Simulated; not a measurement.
# Atoms in CdAs₂

CdAs₂ in the tetragonal space group I4₁22; a = 7.855 Å and c = 4.612 Å. Cell and atoms were relaxed with LDA.

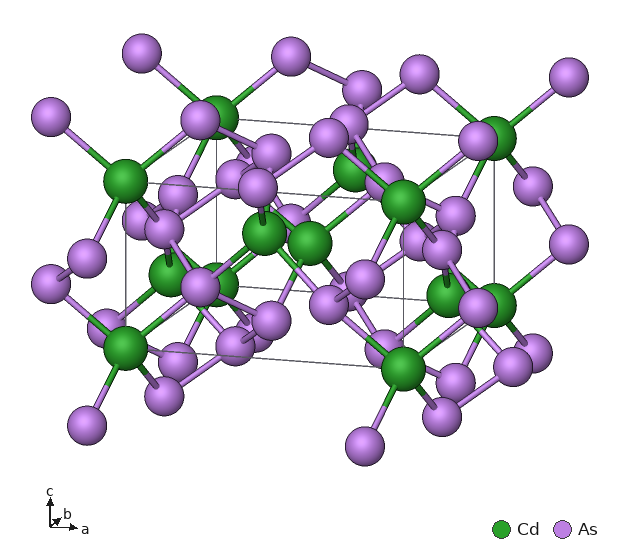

Thin lines mark the conventional cell. Atoms beyond the cell are drawn where they complete the neighbours of those inside.

Around each Cd lie four As, 2.66 Å away. Each As is bound to two As and two Cd. Taken together, the bonds run through the whole crystal in three dimensions.

With 4 formula units in a cell of 284.6 Å³ the density is 6.12 g/cm³.

The run (cell relaxation, LDA, CdAs2, 6 atoms, k-mesh 8×8×8, cutoff 420 eV) took 78 s on 4 threads of Intel Xeon at 2.50GHz (Skylake/Cascade Lake), shared host.
